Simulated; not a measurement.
# Thermal expansion of GaSb

GaSb (space group F4̄3m, No. 216); a = 6.112 Å. Computed with PBEsol phonons from the program in the quasi-harmonic approximation.

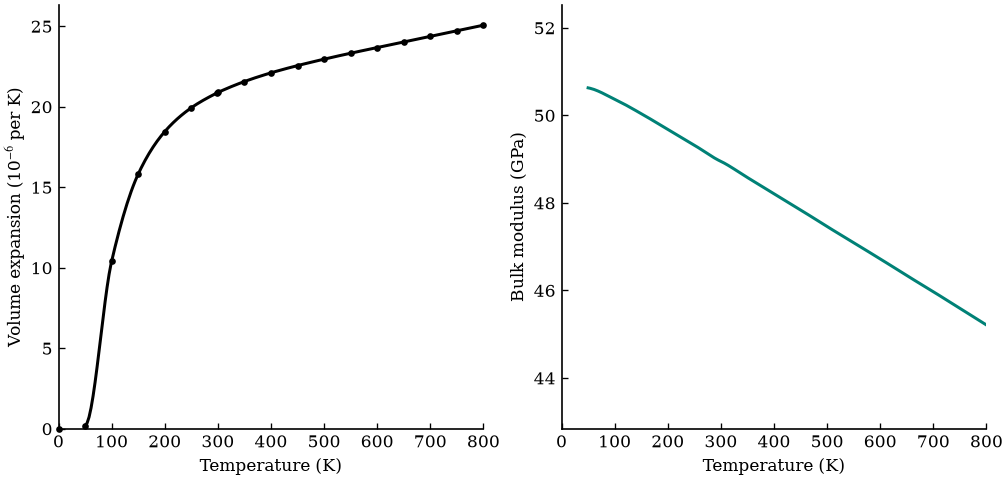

At 300 K the volume grows by 20.9 × 10⁻⁶ per kelvin, which is 7.0 × 10⁻⁶ for a length. The bulk modulus falls from 51 GPa near 0 K to 45 GPa at 800 K. These are quasi-harmonic values: phonons at several volumes, no other anharmonic effects.

Cost of the run (DFPT phonons and thermal expansion, PBEsol, GaSb, 2 atoms, k-mesh 12×12×12, cutoff 487.2 eV, q-mesh 4×4×4): 29 min of wall time on 8 threads of Arm Neoverse V1, shared host.
